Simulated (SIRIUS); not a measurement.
```
CELL_PARAMETERS angstrom
3.92180 0.00000 0.00000
0.00000 3.92180 0.00000
0.00000 0.00000 3.92180
ATOMIC_POSITIONS crystal
Pt 0.00000 0.00000 0.00000
Pt 0.50000 0.50000 0.00000
Pt 0.50000 0.00000 0.50000
Pt 0.00000 0.50000 0.50000
```

Space group Fm-3m.

Theory: SIRIUS 7.12.0, Kohn-Sham DFT of a periodic cell, PBE, all-electron FP-LAPW.

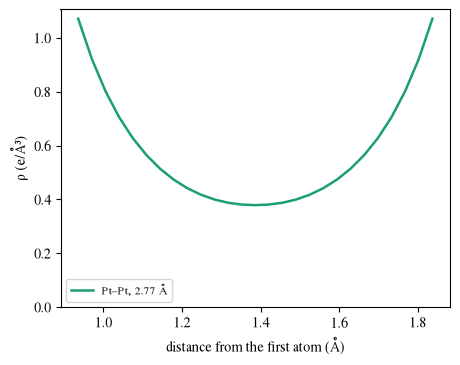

Pt. Electron density along straight lines between neighbouring atoms. The curves leave out the atomic cores.

The calculation treats all electrons.

What can be read from the curves?

Pt–Pt (2.77 Å): ρ at the midpoint is about 0.38 e/Å³.

Run time: the PBE single point behind this took 37 s (wall time) on one thread of Arm Neoverse V2. The host was shared with other jobs.
